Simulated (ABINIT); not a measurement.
# Electron bands of ZrO₂

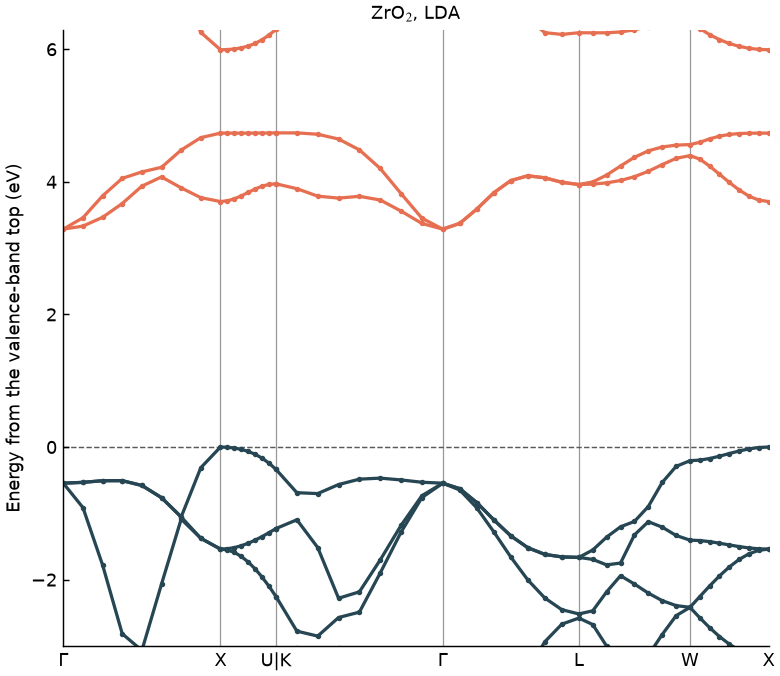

ZrO₂ (space group Fm3̄m, No. 225), a = 5.070 Å. These bands were taken from an LDA calculation by ABINIT (a plane-wave cutoff of 980 eV). Dots are the computed points. Zero is the top of the valence band.

On the lines shown, the highest filled state is at X, the lowest empty one at Γ. That makes an indirect gap of 3.29 eV. Vertical transitions start at 3.70 eV, at X. LDA as a rule gives too small a gap, so the measured one is probably larger.

Wall times in the study that this comes from, which may hold more runs than are used here (ABINIT, LDA, ZrO2, 3 atoms, cutoff 36 Ha), all on 1 thread of Intel Xeon Platinum 8375C at 2.90GHz (Ice Lake), shared host:

| run | k-mesh | wall time |
| --- | --- | --- |
| SCF | 8×8×8 | 42 s |
| bands | – | 32 s |

Each time is that of one step. Some steps read the files of earlier runs, which need not all be listed here.
